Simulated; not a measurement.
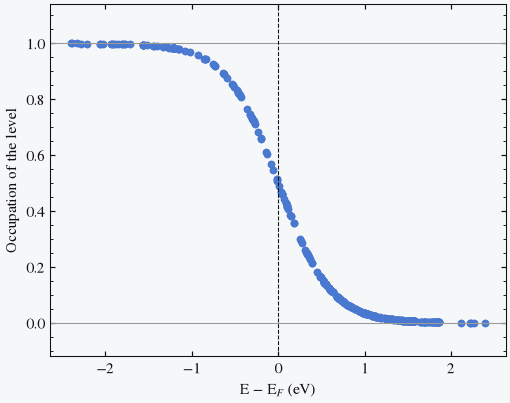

Occupations of the one-electron levels of the k mesh against their energy, from a run on K$_{3}$Eu, space group Fm-3m (No. 225), 8 atoms in the cell, with the program.

Q: Which smearing scheme was used (Fermi-Dirac, Gaussian, Methfessel-Paxton or cold), and about what width?

A: Fermi-Dirac smearing with a width of 0.3 eV. The occupations stay between 0 and 1 and have long exponential tails; the slope at the Fermi level is 1/(4 × width).

Q: Is that width safe?

A: It is wide: energies, forces and moments pick up smearing errors, and small gaps get partly filled, so it should be reduced or extrapolated to zero width.

The run behind this (8 atoms in its input) needed 1.7 min on one thread of Arm Neoverse V2. The host was shared, and the program was a development build.
